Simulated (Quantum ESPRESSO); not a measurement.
# The crystal structure of LaPd₃S₄

LaPd₃S₄ in the cubic space group Pm3̄n, with a = 6.795 Å. This is the relaxed structure, by PBE in Quantum ESPRESSO.

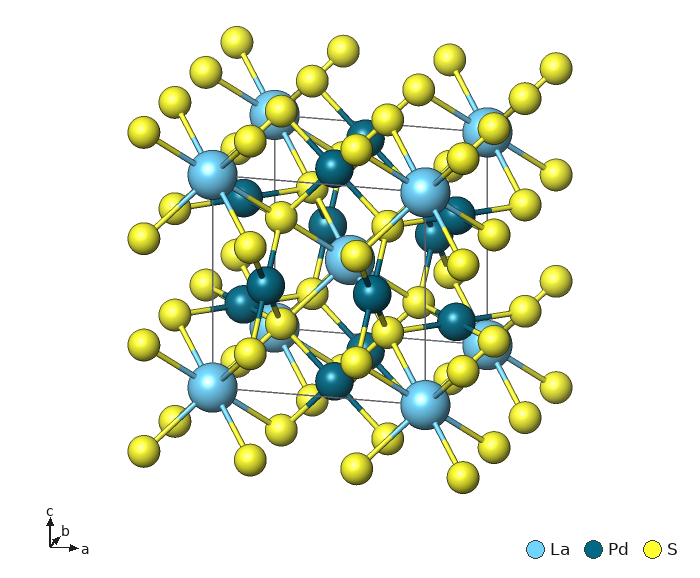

The frame is the conventional cell. Atoms beyond the cell are drawn where they complete the neighbours of those inside.

Each La has eight S neighbours, 2.94 Å away, at the corners of a regular cube. Around each Pd lie four S, in a flat square, 2.40 Å away. The LaS₈ cubes share corners with one another. Each S is bound to two La and three Pd. Taken together, the bonds run through the whole crystal in three dimensions.

The conventional cell holds 2 formula units in 313.7 Å³, which makes a density of 6.21 g/cm³.

The run (Quantum ESPRESSO's pw.x, cell relaxation, PBE, LaPd3S4, 16 atoms, k-mesh 4×4×4, cutoff 612.3 eV) took 13 min on 4 MPI ranks of Arm Neoverse V2, shared host.

[This study's Quantum ESPRESSO runs used version 7.5.]
